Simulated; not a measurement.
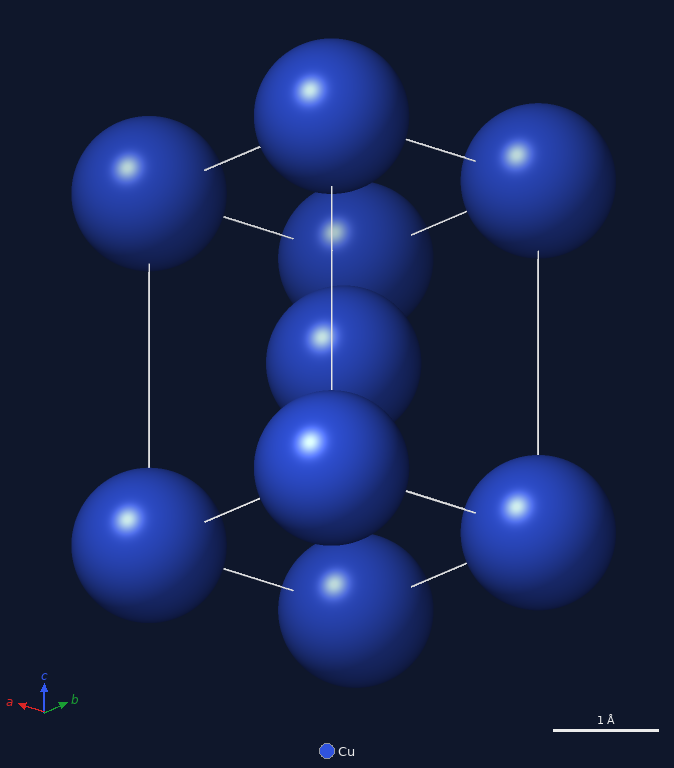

Structure drawing (spheres-only), viewed from a general direction. Lines trace the edges of the unit cell.

Summary of the structure:

- The element is copper.
- Within 0.01 Å the space group is I4/mmm (No. 139), body-centred tetragonal.
- The cell holds two atoms.

Origin of the cell: a structure listed in the Materials Project. It was relaxed with the program, DFT LDA, scalar-relativistic, plane waves, PAW under a constraint or pressure on the cell, so some stress remains.

Cost: the LDA cell relaxation behind this (2 atoms in its input) took 16 s (wall time) on 4 threads of Arm Neoverse V2, with a peak memory of 0.5 GiB. The host was shared with other jobs. The program was a development build.
